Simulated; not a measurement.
**Li2CuO2: parallel and opposed starts**

Wanted: the moments of Li2CuO2 and the energy of each order that was tried.

Main program and level: unnamed code; PBEsol with U = 7.8 eV on Cu d; plane-wave spin-polarised DFT, collinear, default PAW files, self-consistent single point.

### 1. The structure

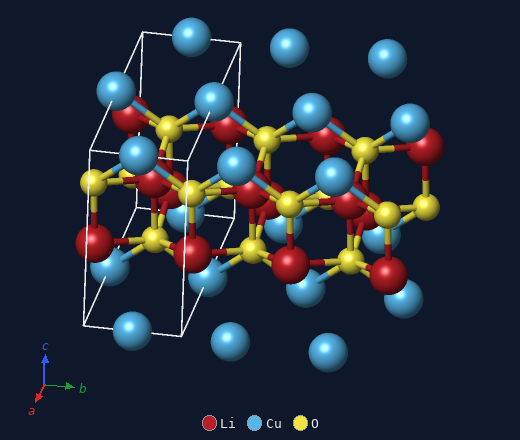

Start, viewed from a free direction; lithium red, copper blue, oxygen yellow. 1×3×1 cells are drawn. This picture shows the conventional cell, with its axes. Bonds to atoms that aren't drawn are left out. Some periodic images of atoms are drawn too.

### 2. Run 1 (ferro +)

The first start has every moment pointing the same way.

input.yaml reads:

```yaml
crystal:
  lattice:
    - [3.251525, -1.434435, 0.0]
    - [3.251525, 1.434435, 0.0]
    - [-1.210571, 0.0, 5.154454]
  atoms:
    - { symbol: Li, position: [0.172008, 0.172008, 0.646616] }
    - { symbol: Li, position: [0.827992, 0.827992, 0.353384] }
    - { symbol: Cu, position: [0.5, 0.5, 0.0], spin: 1.0 }
    - { symbol: O, position: [0.105455, 0.105455, 0.25683] }
    - { symbol: O, position: [0.894545, 0.894545, 0.74317] }
magnetization:
  spin_polarized: true
kpoints:
  mp_grid: { grid: [12, 12, 6] }
hamiltonian:
  xc: pbesol
  hubbard:
    sites: [{ species: Cu, l: d, u_eff: 7.8 }]
    projectors: ortho-atomic
scf:
  occupations: { method: fermi_dirac, width: 0.05 }
checkpoint:
  write: ground.run
  compress: false
  write_wavefunctions: false
  write_every: 100000
```

The run is started by

```sh
> dft run input.yaml --threads 4 --pin off --max-ram 8192MiB --backend cpu --events-out ev --progress --plain --runs-dir out
```

Numbers of over 12 decimals in the logs are rounded to 6 here.

Output:

```text
Engine: dft, aarch64-unknown-linux-gnu
Pseudopotentials: kind: paw
Pseudopotential: Li, paw, valence charge 3, recommended cutoff 420 eV (normal), Li.paw
Pseudopotential: Cu, paw, valence charge 19, recommended cutoff 420 eV (normal), Cu.paw
Pseudopotential: O, paw, valence charge 6, recommended cutoff 420 eV (normal), O.paw
Functional definition: PBEsol
  exchange = pbesol_x
  correlation = pbesol_c
Crystal: 5 atoms, lattice volume = 48.082 Å³
Basis set: ecut = 420 eV, 931 PW (Γ)
Bands: 24, of which v1, the nominal top of the filled ones, is band 19 counted from 1 (18 counted from 0)
Symmetry: 4 space group operations
Space group: C2/m (ITA 12), of the structure as read, at distance tolerance 3.6e-5 Å
Magnetic group: BNS 12.58 (UNI 65), of the structure as read, at distance tolerance 3.6e-5 Å
k-points: 242 of 864
Non-local potential: Li, projectors of the file, l = 0: 3, l = 1: 2, l = 2: 1
Non-local potential: Cu, projectors of the file, l = 0: 3, l = 1: 2, l = 2: 3, l = 3: 1
Non-local potential: O, projectors of the file, l = 0: 2, l = 1: 2, l = 2: 1
PAW form: soft (Blöchl's): semilocal exchange-correlation on the pseudo side does not see the compensation charge
PAW frozen core: Cu, regenerated for the run's functional, and the local potential with it (the file was generated under x = pbe(κ = 0.804, μ = 0.219515), c = pbe(β = 0.066725))
PAW frozen core: O, regenerated for the run's functional, and the local potential with it (the file was generated under x = pbe(κ = 0.804, μ = 0.219515), c = pbe(β = 0.066725))
PAW one-centre angular grid: Li, 110 points (default); XC on 64 Gauss nodes
PAW one-centre angular grid: Cu, 590 points (default); XC on 64 Gauss nodes
PAW one-centre angular grid: O, 110 points (default); XC on 64 Gauss nodes
Initial density: superposition of atomic densities (chi_scale 0.1, normalization cell, long waves kept (reshape's long-wave potential 0.16 eV rms))
Starting moments: Σ|m| = 1 μB on 1 of 5 sites
Initial wavefunctions: pseudopotential atomic-orbital guess
Functional: x = pbesol(κ = 0.804, μ = 0.123457), c = pbesol(β = 0.046)
SCF iter   1: F=—  HF=-8117.085545 eV  |F-HF|=—  |Δ(HF+E_count)|=         —  Δρ=1.20e-1 (↑2.92e-2 ↓1.20e-1)  dr2=4.18e0  dr2_m=1.63e0  M=0.318 μB ∫|m|=0.343 μB  β_m=0.30  ethr=3.10e-3  ⟨swp⟩=5.2  Hψ=45056  notcnv=0
preconditioner: auto → Kerker (q_TF=auto, 2.612 Å⁻¹)  [metal: Δε(μ)=0.006 eV  Ē_g=13.900 eV  σ=0.050 eV  W_gap=0.03  n_scr=18 (ndim 8)  ℏωp=26.8 eV  f_vac=0.000  D(μ)=2.07/eV (n_scr^D=20)]
spin=Collinear: Kerker preconditioning applied to the charge; magnetization (m = ρ↑ − ρ↓) channel mixes plain (no charge-response kernel on spin).
SCF iter   2: F=—  HF=-8116.375636 eV  |F-HF|=—  |Δ(HF+E_count)|=   7.10e-1  Δρ=4.55e-2 (↑2.77e-2 ↓4.55e-2)  dr2=4.63e-1  dr2_m=4.73e-1  M=0.553 μB ∫|m|=0.586 μB  β_m=0.30  ethr=3.10e-3  ⟨swp⟩=2.0  Hψ=25784  notcnv=0  defer=484
SCF iter   3: F=—  HF=-8116.484248 eV  |F-HF|=—  |Δ(HF+E_count)|=   1.09e-1  Δρ=2.50e-2 (↑2.02e-2 ↓2.50e-2)  dr2=2.86e-1  dr2_m=1.63e-1  M=0.698 μB ∫|m|=0.734 μB  β_m=0.30  ethr=1.25e-3  ⟨swp⟩=2.0  Hψ=17693  notcnv=0  defer=484
SCF iter   4: F=—  HF=-8116.721331 eV  |F-HF|=—  |Δ(HF+E_count)|=   2.37e-1  Δρ=1.65e-2 (↑1.65e-2 ↓9.61e-3)  dr2=6.14e-2  dr2_m=6.23e-2  M=0.829 μB ∫|m|=0.870 μB  β_m=1.00  ethr=7.72e-4  ⟨swp⟩=2.6  Hψ=23089  notcnv=0  defer=484
SCF iter   5: F=—  HF=-8116.776014 eV  |F-HF|=—  |Δ(HF+E_count)|=   5.47e-2  Δρ=1.85e-2 (↑7.94e-3 ↓1.85e-2)  dr2=2.20e-1  dr2_m=3.08e-2  M=0.957 μB ∫|m|=1.028 μB  β_m=1.00  ethr=1.66e-4  ⟨swp⟩=2.0  Hψ=25304  notcnv=0  defer=484
SCF iter   6: F=—  HF=-8116.798766 eV  |F-HF|=—  |Δ(HF+E_count)|=   2.28e-2  Δρ=1.99e-2 (↑9.00e-3 ↓1.99e-2)  dr2=2.25e-1  dr2_m=1.53e-2  M=0.937 μB ∫|m|=1.015 μB  β_m=0.30  ethr=1.66e-4  ⟨swp⟩=3.2  Hψ=24085  notcnv=0  defer=484
SCF iter   7: F=—  HF=-8116.828217 eV  |F-HF|=—  |Δ(HF+E_count)|=   2.95e-2  Δρ=4.62e-3 (↑2.80e-3 ↓4.62e-3)  dr2=1.74e-2  dr2_m=3.84e-3  M=0.991 μB ∫|m|=1.074 μB  β_m=1.00  ethr=1.66e-4  ⟨swp⟩=2.2  Hψ=25977  notcnv=0  defer=484
SCF iter   8: F=—  HF=-8116.869497 eV  |F-HF|=—  |Δ(HF+E_count)|=   4.13e-2  Δρ=6.86e-3 (↑2.56e-3 ↓6.86e-3)  dr2=4.47e-2  dr2_m=2.72e-3  M=0.999 μB ∫|m|=1.086 μB  β_m=1.00  ethr=4.71e-5  ⟨swp⟩=1.0  Hψ=11871  notcnv=0  defer=484
SCF iter   9: F=—  HF=-8116.902523 eV  |F-HF|=—  |Δ(HF+E_count)|=   3.30e-2  Δρ=8.57e-3 (↑4.14e-3 ↓8.57e-3)  dr2=7.91e-2  dr2_m=2.33e-3  M=1.000 μB ∫|m|=1.089 μB  β_m=1.00  ethr=4.71e-5  ⟨swp⟩=1.0  Hψ=12320  notcnv=0  defer=484
SCF iter  10: F=—  HF=-8116.950787 eV  |F-HF|=—  |Δ(HF+E_count)|=   4.83e-2  Δρ=1.46e-2 (↑7.75e-3 ↓1.46e-2)  dr2=2.22e-1  dr2_m=5.27e-3  M=1.000 μB ∫|m|=1.090 μB  β_m=1.00  ethr=4.71e-5  ⟨swp⟩=1.5  Hψ=11838  notcnv=0  defer=484
[...]
spin-set hold released at iteration 15 (site moments' squared step at or under half its running peak, from the soft ceiling on): the magnetisation degrees of freedom join the quasi-Newton model from the next iteration; the mixer history was flushed
SCF iter  16: F=—  HF=-8116.937552 eV  |F-HF|=—  |Δ(HF+E_count)|=   5.90e-2  Δρ=9.82e-3 (↑9.82e-3 ↓3.70e-3)  dr2=5.57e-2  dr2_m=1.60e-2  M=1.000 μB ∫|m|=1.074 μB  β_m=0.35  ethr=4.71e-5  ⟨swp⟩=2.2  Hψ=25408  notcnv=0  defer=560
SCF iter  17: F=—  HF=-8116.929817 eV  |F-HF|=—  |Δ(HF+E_count)|=   7.73e-3  Δρ=6.28e-3 (↑6.28e-3 ↓3.90e-3)  dr2=2.23e-2  dr2_m=9.52e-3  M=1.000 μB ∫|m|=1.076 μB  β_m=0.55  ethr=4.71e-5  ⟨swp⟩=2.1  Hψ=15389  notcnv=0  defer=521
SCF iter  18: F=—  HF=-8116.932418 eV  |F-HF|=—  |Δ(HF+E_count)|=   2.60e-3  Δρ=5.81e-3 (↑1.06e-3 ↓5.81e-3)  dr2=8.91e-3  dr2_m=3.95e-3  M=1.000 μB ∫|m|=1.079 μB  β_m=0.77  ethr=4.71e-5  ⟨swp⟩=2.1  Hψ=18005  notcnv=0  defer=521
SCF iter  19: F=—  HF=-8116.939254 eV  |F-HF|=—  |Δ(HF+E_count)|=   6.84e-3  Δρ=3.95e-3 (↑1.14e-3 ↓3.95e-3)  dr2=9.17e-3  dr2_m=1.26e-3  M=1.000 μB ∫|m|=1.084 μB  β_m=0.79  ethr=2.41e-5  ⟨swp⟩=2.0  Hψ=20398  notcnv=0  defer=504
SCF iter  20: F=—  HF=-8116.937740 eV  |F-HF|=—  |Δ(HF+E_count)|=   1.51e-3  Δρ=4.50e-4 (↑4.50e-4 ↓4.24e-4)  dr2=2.91e-4  dr2_m=7.12e-6  M=1.000 μB ∫|m|=1.087 μB  β_m=0.86  ethr=2.41e-5  ⟨swp⟩=2.3  Hψ=21876  notcnv=0  defer=497
SCF iter  21: F=—  HF=-8116.938100 eV  |F-HF|=—  |Δ(HF+E_count)|=   3.60e-4  Δρ=1.14e-4 (↑9.82e-5 ↓1.14e-4)  dr2=1.45e-5  dr2_m=2.31e-6  M=1.000 μB ∫|m|=1.087 μB  β_m=0.93  ethr=7.86e-7  ⟨swp⟩=2.1  Hψ=19624  notcnv=0  defer=497
SCF iter  22: F=—  HF=-8116.938096 eV  |F-HF|=—  |Δ(HF+E_count)|=   3.65e-6  Δρ=5.45e-5 (↑2.29e-5 ↓5.45e-5)  dr2=2.49e-6  dr2_m=2.97e-7  M=1.000 μB ∫|m|=1.088 μB  β_m=0.96  ethr=3.91e-8  ⟨swp⟩=1.8  Hψ=15399  notcnv=0  defer=497
SCF iter  23: F=—  HF=-8116.938096 eV  |F-HF|=—  |Δ(HF+E_count)|=   1.24e-8  Δρ=9.30e-6 (↑5.84e-6 ↓9.30e-6)  dr2=1.53e-7  dr2_m=6.53e-9  M=1.000 μB ∫|m|=1.088 μB  β_m=0.98  ethr=6.74e-9  ⟨swp⟩=2.0  Hψ=15660  notcnv=0  defer=497
SCF iter  24: F=—  HF=-8116.938096 eV  |F-HF|=—  |Δ(HF+E_count)|=   2.33e-8  Δρ=1.15e-5 (↑4.24e-6 ↓1.15e-5)  dr2=1.21e-7  dr2_m=6.85e-9  M=1.000 μB ∫|m|=1.088 μB  β_m=0.99  ethr=2.70e-10  ⟨swp⟩=2.0  Hψ=22472  notcnv=0
SCF iter  25: F=-8116.938096 eV  HF=-8116.938096 eV  |F-HF|=5.08e-9  |Δ(HF+E_count)|=   1.87e-8  Δρ=1.06e-6 (↑1.06e-6 ↓9.44e-7)  dr2=3.39e-9  dr2_m=2.29e-10  M=1.000 μB ∫|m|=1.088 μB  ethr=2.70e-10  ⟨swp⟩=2.0  Hψ=22508  notcnv=0
SCF 1 converged in 25 iterations: F = -8116.938096 eV  dr2 = 3.39e-9
  greatest PAW one-centre occupation: 1.000 electrons in one spin orbital (limit 2), on the Cu atom at site 2 (counted from 0), in its partial waves of l = 0
SCF converged after 25 iterations
Magnetization: 1.0000 μB (19.0000 up, 18.0000 down)
Absolute magnetization: 1.0747 μB (∫|ρ↑−ρ↓|, with the PAW one-centre terms)
Spin contamination: 0.0014 ħ² per cell (⟨S²⟩ above its minimum at these occupations)
Per-site moments (μB) at R_I (Å): [(0.00395008, 0.818670), (0.00395008, 0.818670), (0.584888, 0.819892), (0.188443, 0.818670), (0.188443, 0.818670)]
Free energy (F): -8116.938096 eV
Harris-Foulkes:  -8116.938096 eV  (|F-HF|=5.08e-9)
Internal energy: -8116.938092 eV  (E = F + TS)
E sigma→0 (E₀):  -8116.938094 eV
Entropy (-TS):   -0.000004 eV (-0.001 meV/atom)
Fermi energy:    6.869896 eV
--- Per-component energies (eV) ---
  E_band       = -726.519450
  E_kinetic    = 690.855567
  E_local      = -6658.104245  (includes V_loc(G=0)·N_el)
  E_nonlocal   = 422.881078
  E_hartree    = 2861.266091
  E_xc         = -255.653227
  E_vxc        = -329.531050  (∫ρ·V_xc dr)
  E_hubbard    = 1.141646  (on-site DFT+U / exact-exchange correction)
  E_vhub       = -34.446816  (the Hubbard potential's part of the band-sum identity)
  E_paw        = -1968.539031  (= ΣΔE_a)
  E_vpaw       = -540.713122  (= ΣTr[D̂ρ^β])
  E_aug_tail   = 0.005290  (compensation charges beyond the density's cutoff)
  E_ewald      = -3211.068041
  E_core_change = 0.276778  (= ΣΔE_core)
  E_smearing   = -0.000004  (= −TS)
  E_closure    = 0.000000  (closes the sum)
  Σ components = -8116.938096   (vs F -8116.938096, Δ=0.00e0)
Occupation matrices written to <dir>
```

The job ended after 20 s (4 threads of Arm Neoverse V1, shared host; peak memory 0.72 GiB).

Site moment by atom:

```
atom  site moment (μB)
 Li1             0.004
 Li2             0.004
 Cu3             0.585
  O4             0.188
  O5             0.188
```

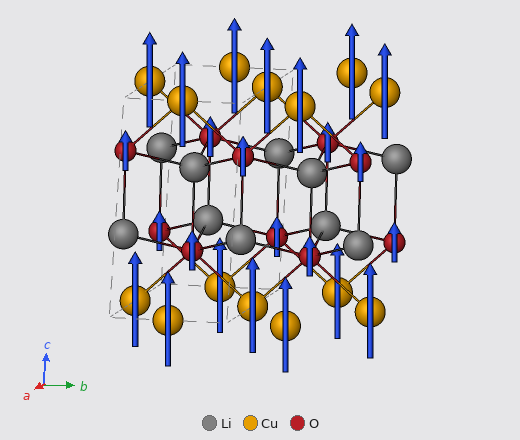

Site moment as arrows, the longest 0.585 μB. Up and down stand for the sign. Arrows give size and sign along the axis of quantisation, drawn up and down the page. Each arrow also spans its atom, so small moments look longer than they are. Bonds to atoms that aren't drawn are left out. 1×2×1 conventional cells are drawn. Some periodic images of atoms are drawn too.

The run ends ferromagnetic, with moments up to 0.585 μB.

### 3. Run 2 (antiferro q=(0,1/2,1/2) +−)

Wavevectors q are in fractions of the reciprocal vectors of the first cell as typed.

Opposed moments come next.

To compare like with like, the orbital state of the lowest run so far is carried over.

This order needs a doubled cell of 10 atoms.

input.yaml reads:

```yaml
crystal:
  lattice:
    - [3.251525, -1.434435, 0.0]
    - [6.50305, 2.86887, 0.0]
    - [2.040954, 1.434435, 5.154454]
  atoms:
    - { symbol: Li, position: [0.172008, 0.762696, 0.646616] }
    - { symbol: Li, position: [0.172008, 0.262696, 0.646616] }
    - { symbol: Li, position: [0.827992, 0.237304, 0.353384] }
    - { symbol: Li, position: [0.827992, 0.737304, 0.353384] }
    - { symbol: Cu, position: [0.5, 0.25, 0.0], spin: 1.0 }
    - { symbol: Cu, position: [0.5, 0.75, 0.0], spin: -1.0 }
    - { symbol: O, position: [0.105455, 0.9243125, 0.25683] }
    - { symbol: O, position: [0.105455, 0.4243125, 0.25683] }
    - { symbol: O, position: [0.894545, 0.0756875, 0.74317] }
    - { symbol: O, position: [0.894545, 0.5756875, 0.74317] }
magnetization:
  spin_polarized: true
kpoints:
  mp_grid: { grid: [11, 6, 6] }
hamiltonian:
  xc: pbesol
  hubbard:
    occupation_matrices:
      a2_more:
        matrix:
          - [0.9966, 0.0018, 0.0, 0.0037, 0.0]
          - [0.0018, 0.9956, 0.0, -0.0048, 0.0]
          - [0.0, 0.0, 0.9954, 0.0, 0.001]
          - [0.0037, -0.0048, 0.0, 0.9882, 0.0]
          - [0.0, 0.0, 0.001, 0.0, 0.9976]
      a2_less:
        matrix:
          - [0.9964, 0.0021, 0.0, 0.0042, 0.0]
          - [0.0021, 0.9953, 0.0, -0.0055, 0.0]
          - [0.0, 0.0, 0.5031, 0.0, 0.1415]
          - [0.0042, -0.0055, 0.0, 0.9869, 0.0]
          - [0.0, 0.0, 0.1415, 0.0, 0.9575]
    sites:
      - { site: 4, l: d, u_eff: 7.8, starting_ns: [{ spin: up, occupation_matrix: a2_more }, { spin: down, occupation_matrix: a2_less }] }
      - { site: 5, l: d, u_eff: 7.8, starting_ns: [{ spin: up, occupation_matrix: a2_less }, { spin: down, occupation_matrix: a2_more }] }
    projectors: ortho-atomic
scf:
  occupations: { method: fermi_dirac, width: 0.05 }
  lower_state_search: "off"
checkpoint:
  write: ground.run
  compress: false
  write_wavefunctions: false
  write_every: 100000
output:
  write_density: true
  write_potential: true
  elf: true
  volumetric_format: npy
```

Output:

```text
[...]
Crystal: 10 atoms, lattice volume = 96.164 Å³
Basis set: ecut = 420 eV, 1873 PW (Γ)
Bands: 48, of which v1, the nominal top of the filled ones, is band 37 counted from 1 (36 counted from 0)
Symmetry: 2 space group operations
[...]
k-points: 200 of 396
[...]
Starting moments: Σ|m| = 2 μB on 2 of 10 sites
Starting magnetic order: antiferromagnet; a translation exchanges its spin sublattices: spin-degenerate at every k-point
[...]
SCF iter   1: F=—  HF=-16233.939804 eV  |F-HF|=—  |Δ(HF+E_count)|=         —  Δρ=5.31e-2 (↑5.31e-2 ↓5.31e-2)  dr2=3.37e0  dr2_m=9.83e-1  M=0.000 μB ∫|m|=1.552 μB  β_m=0.30  ethr=3.10e-3  ⟨swp⟩=5.7  Hψ=33576  notcnv=0  defer=156
[...]
spin=Collinear: Resta preconditioning applied to the charge; magnetization (m = ρ↑ − ρ↓) channel mixes plain (no charge-response kernel on spin).
SCF iter   2: F=—  HF=-16233.594406 eV  |F-HF|=—  |Δ(HF+E_count)|=   3.45e-1  Δρ=2.52e-2 (↑2.52e-2 ↓2.52e-2)  dr2=1.35e0  dr2_m=2.41e-1  M=0.000 μB ∫|m|=1.747 μB  β_m=0.30  ethr=3.10e-3  ⟨swp⟩=2.1  Hψ=16635  notcnv=0  defer=963
[...]
SCF iter   7: F=—  HF=-16233.847352 eV  |F-HF|=—  |Δ(HF+E_count)|=   9.76e-3  Δρ=1.10e-3 (↑1.10e-3 ↓1.10e-3)  dr2=1.93e-3  dr2_m=5.59e-4  M=0.000 μB ∫|m|=1.786 μB  β_m=0.30  ethr=3.86e-6  ⟨swp⟩=2.0  Hψ=13069  notcnv=0  defer=925
[...]
spin-set hold released at iteration 7 (site moments contracting): the magnetisation degrees of freedom join the quasi-Newton model from the next iteration; the mixer history was flushed
SCF iter   8: F=—  HF=-16233.851078 eV  |F-HF|=—  |Δ(HF+E_count)|=   3.73e-3  Δρ=7.42e-4 (↑7.42e-4 ↓7.42e-4)  dr2=8.40e-4  dr2_m=2.92e-4  M=0.000 μB ∫|m|=1.786 μB  β_m=0.65  ethr=2.61e-6  ⟨swp⟩=1.0  Hψ=8669  notcnv=0  defer=925
[...]
SCF iter  14: F=-16233.854832 eV  HF=-16233.854832 eV  |F-HF|=2.54e-8  |Δ(HF+E_count)|=   2.16e-7  Δρ=3.98e-6 (↑3.98e-6 ↓3.98e-6)  dr2=4.60e-8  dr2_m=6.75e-10  M=0.000 μB ∫|m|=1.786 μB  ethr=1.35e-10  ⟨swp⟩=8.5  Hψ=37457  notcnv=0
SCF 1 converged in 14 iterations: F = -16233.854832 eV  dr2 = 4.60e-8
[...]
SCF converged after 14 iterations
Magnetization: 0.0000 μB (37.0000 up, 37.0000 down)
Absolute magnetization: 1.7863 μB (∫|ρ↑−ρ↓|, with the PAW one-centre terms)
[...]
Per-site moments (μB) at R_I (Å): [(0.00353036, 0.818670), (-0.00353036, 0.818670), (-0.00353036, 0.818670), (0.00353036, 0.818670), (0.590323, 0.819892), (-0.590323, 0.819892), (0.00169409, 0.818670), (-0.00169409, 0.818670), (-0.00169409, 0.818670), (0.00169409, 0.818670)]
Free energy (F): -16233.854832 eV
[...]
Internal energy: -16233.854831 eV  (E = F + TS)
E sigma→0 (E₀):  -16233.854832 eV
Entropy (-TS):   -0.000001 eV (-0.000 meV/atom)
Fermi energy:    6.822703 eV
[...]
--- Specified on-site occupations, and those of the state reported ---
  electrons in the specified blocks: 18.8252 specified, 18.8268 found
  site 5 (l=d) ↑: largest change of an orbital's occupation 0.0043; electrons 4.4392 specified, 4.4378 found; spectral distance 0.0045
  site 4 (l=d) ↓: largest change of an orbital's occupation 0.0043; electrons 4.4392 specified, 4.4378 found; spectral distance 0.0045
[...]
--- Band table (eV; the first three rows and the last of 400) ---
  k-point 0 ↑: bands = [... 33 lower, 4.7818, 5.1108, 5.1125, 6.0181, 8.0042, 9.2041, 11.1169, 13.0712, ... 7 higher]
  k-point 1 ↑: bands = [... 33 lower, 4.9258, 4.9604, 5.0800, 6.0803, 8.0370, 9.4713, 11.2368, 13.0459, ... 7 higher]
  k-point 2 ↑: bands = [... 33 lower, 5.0186, 5.0945, 5.1586, 6.1802, 8.0942, 10.0289, 11.6254, 12.4198, ... 7 higher]
  k-point 199 ↓: bands = [... 33 lower, 4.8943, 5.0035, 5.0882, 6.0177, 7.9491, 10.4968, 11.8755, 13.1004, ... 7 higher]
Occupation matrices written to <dir>
```

Elapsed: 25 s, on 4 threads; peak memory 1.5 GiB.

Site moment by atom:

```
atom  site moment (μB)
 Li1             0.004
 Li2            -0.004
 Li3            -0.004
 Li4             0.004
 Cu5             0.590
 Cu6            -0.590
  O7             0.002
  O8            -0.002
  O9            -0.002
 O10             0.002
```

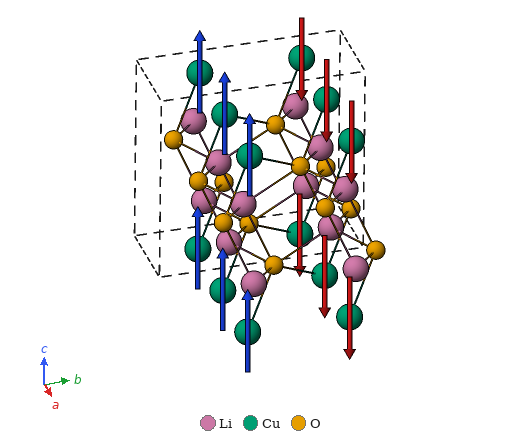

Site moment as arrows, the longest 0.590 μB. Up and down stand for the sign. Arrows give size and sign along the axis of quantisation, drawn up and down the page. The two directions have two colours. 3×1×1 cells are drawn. Some periodic images of atoms are drawn too.

The run ends antiferromagnetic, with moments up to 0.590 μB, 2.14 meV an atom above the first run in free energy.

(Part 1 of 3 ends here.)

[Logs and program files are shortened in this print: banners, set-up blocks, solver, clock and traceback lines can be left out without a mark of their own.]

[Logs are printed without paths, hosts, clocks, repeated set-up lines and the standing remarks that a program may print on its own settings, such as how far it seeks lower states.]

[Hosts, paths, dates, database ids (printed as entryN), source tags and the programs' standing remarks are cut or masked in the printed files.]

[Where a cell is said to come from a database of computed structures, the database is the Materials Project.]
